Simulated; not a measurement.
**Run report: GaAs, geometry relaxation**

System: GaAs (F-43m, 2 atoms in the cell).
Method: DFT LDA, scalar-relativistic, plane waves, PAW, no spin polarisation.

The structure derives from a Materials Project entry.

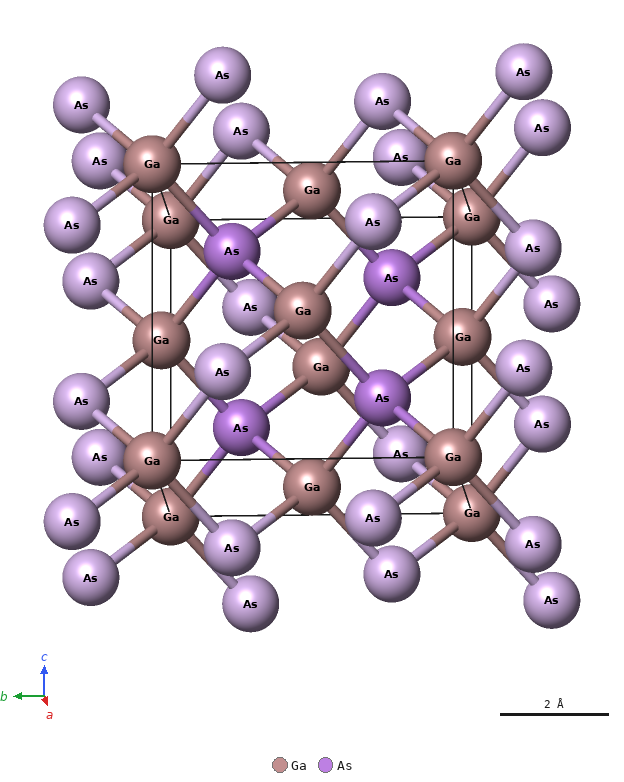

**Figure 1.** The input geometry (ball-and-stick view of the cell 4 times as large as that of the calculation, set on its symmetry axes, seen at an oblique angle; neighbours outside the cell are drawn fainter).

**The input**
```yaml
crystal:
  lattice:
    - [0.0, 2.8016907959, 2.8016907959]
    - [2.8016907959, 0.0, 2.8016907959]
    - [2.8016907959, 2.8016907959, 0.0]
  atoms:
    - { symbol: Ga, position: [0.0, 0.0, 0.0] }
    - { symbol: As, position: [0.75, 0.75, 0.75] }
basis:
  ecutwfc: 420
kpoints:
  mp_grid: { grid: [12, 12, 12] }
hamiltonian:
  xc: lda
scf:
  occupations: { method: gaussian, width: 0.02 }
output:
  forces: true
  stress: true
  eigenvalues: true
  write_density: true
  write_potential: true
  elf: true
  volumetric_format: npy
relax:
  adjacent_minimum: "off"
  f_tol: 0.005
  max_steps: 80
  cell: { stress_tol: 0.05 }
```

Launch command:
```bash
dft run input.yaml --threads 8 --pin off --max-ram 20480MiB --backend cpu --events-out ev --progress --plain --runs-dir out
```

**The program's output**
```
Engine: dft, x86_64-unknown-linux-gnu
Pseudopotentials: kind: paw
Pseudopotential: Ga, paw, valence charge 13, recommended cutoff 420 eV (normal), Ga.paw
Pseudopotential: As, paw, valence charge 15, recommended cutoff 420 eV (normal), As.paw
Functional definition: SPW92
  exchange = slater_x
  correlation = pw_c
Crystal: 2 atoms, lattice volume = 43.984 Å³
Basis set: ecut = 420 eV, 869 PW (Γ)
Bands: 18, of which v1, the nominal top of the filled ones, is band 14 counted from 1 (13 counted from 0)
Symmetry: 24 space group operations
Space group: F-43m (ITA 216), of the structure as read, at distance tolerance 3.5e-5 Å
k-points: 72 of 1728 (time reversal used)
Non-local potential: Ga, projectors of the file, l = 0: 2, l = 1: 2, l = 2: 3, l = 3: 1
Non-local potential: As, projectors of the file, l = 0: 2, l = 1: 2, l = 2: 3, l = 3: 1
PAW form: soft (Blöchl's): semilocal exchange-correlation on the pseudo side does not see the compensation charge
PAW frozen core: Ga, regenerated for the run's functional, and the local potential with it (the file was generated under x = pbe(κ = 0.804, μ = 0.2195149727645171), c = pbe(β = 0.06672455060314922))
PAW frozen core: As, regenerated for the run's functional, and the local potential with it (the file was generated under x = pbe(κ = 0.804, μ = 0.2195149727645171), c = pbe(β = 0.06672455060314922))
PAW one-centre angular grid: Ga, 590 points (default); XC on 64 Gauss nodes
PAW one-centre angular grid: As, 590 points (default); XC on 64 Gauss nodes
Initial density: superposition of atomic densities (neutral atoms: chi_scale 0, normalization atom), corrected by the library's trained network
Initial wavefunctions: pseudopotential atomic-orbital guess
Functional: x = slater, c = lda
SCF iter   1: F=—  HF=-8481.300562 eV  |F-HF|=—  |Δ(HF+E_count)|=         —  Δρ=5.23e-3  dr2=7.73e-3  ethr=1.77e-3  ⟨swp⟩=6.0  Hψ=6131  notcnv=0
preconditioner: auto → none  [insulator: Δε(μ)=0.459 eV  Ē_g=15.596 eV  σ=0.020 eV  W_gap=1.00  n_scr=14 (ndim 8)  ℏωp=23.8 eV  f_vac=0.078  D(μ)=0.00/eV (n_scr^D=0)  ε∞_Penn≈3.3]
SCF iter   2: F=—  HF=-8481.297705 eV  |F-HF|=—  |Δ(HF+E_count)|=   2.86e-3  Δρ=2.55e-3  dr2=1.06e-3  ethr=2.76e-5  ⟨swp⟩=2.5  Hψ=2751  notcnv=0
SCF iter   3: F=—  HF=-8481.297639 eV  |F-HF|=—  |Δ(HF+E_count)|=   6.54e-5  Δρ=6.99e-4  dr2=1.81e-4  ethr=3.78e-6  ⟨swp⟩=2.0  Hψ=2222  notcnv=0
SCF iter   4: F=—  HF=-8481.297567 eV  |F-HF|=—  |Δ(HF+E_count)|=   7.29e-5  Δρ=2.64e-4  dr2=1.35e-5  ethr=6.47e-7  ⟨swp⟩=2.0  Hψ=1956  notcnv=0
SCF iter   5: F=—  HF=-8481.297563 eV  |F-HF|=—  |Δ(HF+E_count)|=   3.24e-6  Δρ=1.51e-5  dr2=1.00e-7  ethr=4.84e-8  ⟨swp⟩=2.1  Hψ=1740  notcnv=0
SCF iter   6: F=-8481.297563 eV  HF=-8481.297563 eV  |F-HF|=4.32e-9  |Δ(HF+E_count)|=  2.73e-11  Δρ=4.55e-6  dr2=4.66e-9  ethr=3.57e-10  ⟨swp⟩=8.4  Hψ=8254  notcnv=0
SCF 1 converged in 6 iterations: F = -8481.297563 eV  dr2 = 4.66e-9
  greatest PAW one-centre occupation: 0.999 electrons in one spin orbital (limit 2), on the As atom at site 1 (counted from 0), in its partial waves of l = 2
relax step   1: F+E_penalty+E_count = -8481.29756326 eV  Δ(F+E_penalty+E_count) = +0.000e0 eV  max|allowed force component| = 1.388e-16 eV/Å  Δτ_max = 0.0000 Å  P = -0.006 GPa  Ω = 43.984 Å³  (6 SCF iters, dr2 threshold 1.00e-7 eV, accepted)
Initial density: handed on by an earlier stage of this run
Initial wavefunctions: pseudopotential atomic-orbital guess (no wavefunctions were taken with the density)
iter 1 solved again at ethr=3.11e-7 eV; its pass at ethr=3.10e-3 eV (dr2=8.70e-5 eV) is discarded
SCF iter   1: F=—  HF=-8481.297566 eV  |F-HF|=—  |Δ(HF+E_count)|=         —  Δρ=4.82e-6  dr2=5.21e-9  ethr=3.11e-7  ⟨swp⟩=2.9  Hψ=9139  notcnv=0
eigensolver tolerance schedule: the retry pair's looser diagonalisation over-reported the residual by 16699.81 of it (diagonalisation noise at an unbounded share of the residual, at the tolerance the schedule requests for it); recorded, not acted on — ethr = c·dr2/N_el stays at c = 1.0e-1
preconditioner: auto → none  [insulator: Δε(μ)=0.486 eV  Ē_g=15.593 eV  σ=0.020 eV  W_gap=1.00  n_scr=14 (ndim 8)  ℏωp=23.8 eV  f_vac=0.068  D(μ)=0.00/eV (n_scr^D=0)  ε∞_Penn≈3.3]
SCF iter   2: F=—  HF=-8481.297563 eV  |F-HF|=—  |Δ(HF+E_count)|=   2.24e-6  Δρ=2.02e-6  dr2=1.13e-9  ethr=1.86e-11  ⟨swp⟩=3.1  Hψ=2712  notcnv=0
SCF iter   3: F=—  HF=-8481.297563 eV  |F-HF|=—  |Δ(HF+E_count)|=  3.62e-10  Δρ=1.01e-6  dr2=2.43e-10  ethr=4.02e-12  ⟨swp⟩=3.0  Hψ=2295  notcnv=0
SCF iter   4: F=—  HF=-8481.297563 eV  |F-HF|=—  |Δ(HF+E_count)|=  1.46e-11  Δρ=3.51e-7  dr2=3.52e-11  ethr=1.00e-12  ⟨swp⟩=1.8  Hψ=1402  notcnv=0
SCF iter   5: F=-8481.297563 eV  HF=-8481.297563 eV  |F-HF|=3.64e-12  |Δ(HF+E_count)|=  3.64e-12  Δρ=8.85e-8  dr2=2.28e-12  ethr=1.00e-12  ⟨swp⟩=5.0  Hψ=5547  notcnv=0
SCF 2 converged in 5 iterations: F = -8481.297563 eV  dr2 = 2.28e-12
relax step   2: F+E_penalty+E_count = -8481.29756326 eV  Δ(F+E_penalty+E_count) = -2.783e-9 eV  max|allowed force component| = 1.110e-16 eV/Å  Δτ_max = 0.0000 Å  P = -0.006 GPa  Ω = 43.984 Å³  stress off target by 5.67e-3 GPa  SCF on the basis re-selected at this cell (its energy is not comparable with the rows above)  (5 SCF iters)
```

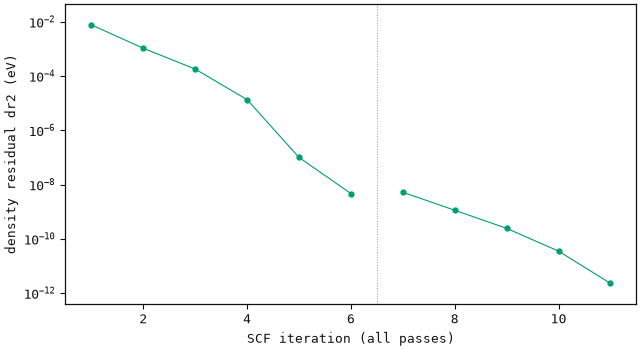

**Figure 2.** Convergence of the self-consistent field: density residual dr2 against the SCF iteration. The dotted lines part the SCF passes of the relaxation: geometry steps, rejected trials and re-solves on a re-selected basis. The passes take 6 and 5 iterations.

```
basis re-selected at this cell: Δ(F+E_penalty+E_count) = -2.783e-9 eV, ΔP = +0.000 GPa vs the last step (what re-selecting the basis moved, of the pressure what is left beyond the Pulay correction that the steps carried, after the strain that the cell walked since its last selection, with what the two solves' SCF thresholds leave and, on support functions, any second-order correction that the steps lacked; it is no measure of the basis error at this ecutwfc). This SCF's stress stands 5.67e-3 GPa from its target on what of the cell is left free (relax.cell.stress_tol is 5.00e-2 GPa) and its largest allowed force component is 1.11e-16 eV/Å (relax.f_tol is 5.00e-3 eV/Å): within both
SCF converged after 5 iterations
Free energy (F): -8481.297563 eV
Harris-Foulkes:  -8481.297563 eV  (|F-HF|=3.64e-12)
Internal energy: -8481.297563 eV  (E = F + TS)
E sigma→0 (E₀):  -8481.297563 eV
Fermi energy:    8.481511 eV
--- Per-component energies (eV) ---
  E_band       = -315.035860
  E_kinetic    = 220.937655
  E_local      = -3887.743047  (includes V_loc(G=0)·N_el)
  E_nonlocal   = -238.592256
  E_hartree    = 1958.217682
  E_xc         = -148.328579
  E_vxc        = -138.914590  (∫ρ·V_xc dr)
  E_paw        = -3666.630239  (= ΣΔE_a)
  E_vpaw       = -187.158985  (= ΣTr[D̂ρ^β])
  E_aug_tail   = -0.000107  (compensation charges beyond the density's cutoff)
  E_ewald      = -2722.962382
  E_core_change = 3.803710  (= ΣΔE_core)
  E_smearing   = -0.000000  (= −TS)
  E_closure    = 0.000000  (closes the sum)
  Σ components = -8481.297563   (vs F -8481.297563, Δ=0.00e0)
--- Forces (eV/Å), atoms counted from 1 ---
  atom   1  Ga    -0.00000000    -0.00000000    -0.00000000
  atom   2  As     0.00000000     0.00000000    -0.00000000
  max |Σ_I F_I| component: 1.85e-16 eV/Å
--- Stress (GPa, compression-positive) ---
       -0.005675      -0.000000       0.000000
        0.000000      -0.005675       0.000000
       -0.000000       0.000000      -0.005675
  P = ⅓ Tr σ = -0.0057 GPa (-0.057 kbar)
--- Band table (eV; the first three rows and the last of 72) ---
  k-point 0: bands = ["-27.0886", "-27.0886", "-27.0886", "-27.0775", "-27.0775", "-6.7099", "-6.7099", "-6.7099", "-6.6250", "-6.6250", "-4.7399", "8.2379", "8.2379", "8.2379", "8.7242", "11.9334", "11.9334", "11.9334"]
  k-point 1: bands = ["-27.0886", "-27.0885", "-27.0885", "-27.0775", "-27.0775", "-6.7170", "-6.7081", "-6.7081", "-6.6252", "-6.6252", "-4.6549", "6.9846", "8.1186", "8.1186", "9.5834", "12.0872", "12.1085", "12.1085"]
  k-point 2: bands = ["-27.0885", "-27.0883", "-27.0883", "-27.0775", "-27.0775", "-6.7353", "-6.7034", "-6.7034", "-6.6253", "-6.6253", "-4.4074", "5.4494", "7.8399", "7.8399", "9.8334", "12.4977", "12.4977", "12.8979"]
  k-point 71: bands = ["-27.0883", "-27.0879", "-27.0866", "-27.0777", "-27.0768", "-6.8182", "-6.6758", "-6.6621", "-6.6368", "-6.6214", "-2.0660", "1.4370", "4.5555", "4.7462", "12.8914", "12.8993", "13.6262", "14.2068"]
--- Relaxed structure (1 steps of the walk, 1 accepted, 1 SCFs on fresh bases) ---
  F+E_penalty+E_count = -8481.29756326 eV   max|allowed force component| = 1.110e-16 eV/Å   (the final SCF, on the basis selected at the relaxed cell)
  cell:  # Å, volume = 43.9836 Å³
    - [0.0, 2.8016907959, 2.8016907959]
    - [2.8016907959, 0.0, 2.8016907959]
    - [2.8016907959, 2.8016907959, 0.0]
  atoms:
    - { symbol: Ga, position: [0.0, 0.0, 0.0] }
    - { symbol: As, position: [0.7499999999999999, 0.7499999999999999, 0.7499999999999999] }
```

**Trajectory as extended XYZ (Å, eV, eV/Å), 2 frames, from step=1 to step=2**
```
2
Lattice="0.0000 2.8017 2.8017 2.8017 0.0000 2.8017 2.8017 2.8017 0.0000" Properties=species:S:1:pos:R:3:forces:R:3 step=1 energy=-8481.29756 pressure_GPa=-0.01
Ga    0.0000    0.0000    0.0000    0.0000   0.0000   0.0000
As    4.2025    4.2025    4.2025    0.0000   0.0000   0.0000
2
Lattice="0.0000 2.8017 2.8017 2.8017 0.0000 2.8017 2.8017 2.8017 0.0000" Properties=species:S:1:pos:R:3:forces:R:3 step=2 energy=-8481.29756 pressure_GPa=-0.01
Ga    0.0000    0.0000    0.0000    0.0000   0.0000   0.0000
As    4.2025    4.2025    4.2025    0.0000   0.0000   0.0000
```

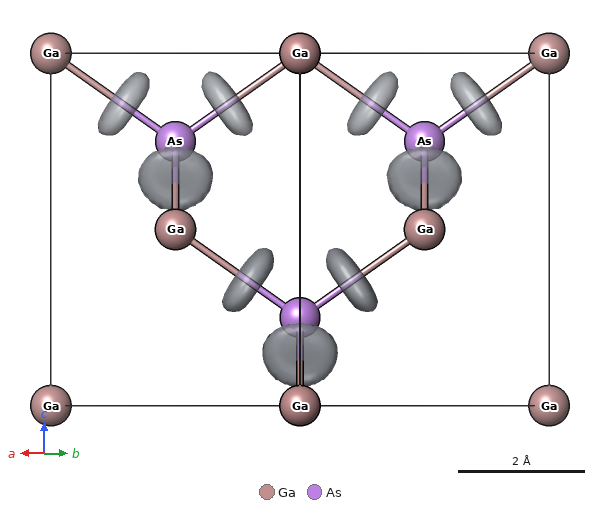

**Figure 3.** Isosurface of the ELF at 0.7 (grey), seen along [110]. Core shells and regions of very low density are left out. Sticks mark near contacts. The outline is the cell set on symmetry axes. Profiles from the grid: Ga–As (2.43 Å): the ELF peaks at about 0.75 between the atoms, which marks a covalent bond. The fields are those of the smooth PAW valence density.

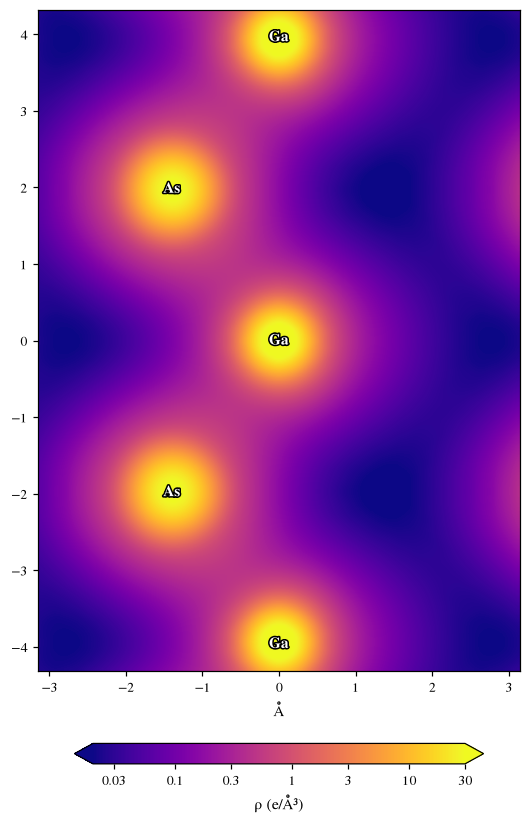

**Figure 4.** Valence electron density on the (101) plane of the conventional cell. Ga–As (2.43 Å): the density is about 0.51 e/Å³ at the midpoint. Away from the nuclei the density in this plane falls to 0.02 e/Å³ at its lowest.

**Key numbers**

| quantity | value |
| --- | --- |
| outcome | converged |
| space group (tolerance 0.01 Å) | F-43m (216) |
| electrons treated | 28 |
| free energy | −8481.2976 eV |
| Fermi energy | 8.482 eV |
| gap on the k-point mesh | 0.49 eV |
| pressure | −0.01 GPa |
| final volume | 43.98 Å³ |
| largest force (length of the vector) at the end | under 0.001 eV/Å |
| final cell | a = 3.962 Å, b = 3.962 Å, c = 3.962 Å, α = 60.00°, β = 60.00°, γ = 60.00° |
| hardware | 8 threads of Intel Xeon (Sapphire Rapids), 32 GiB of memory available, shared host |
| wall time | 2 s (CPU time 12 s) |
| peak memory | 0.51 GiB |
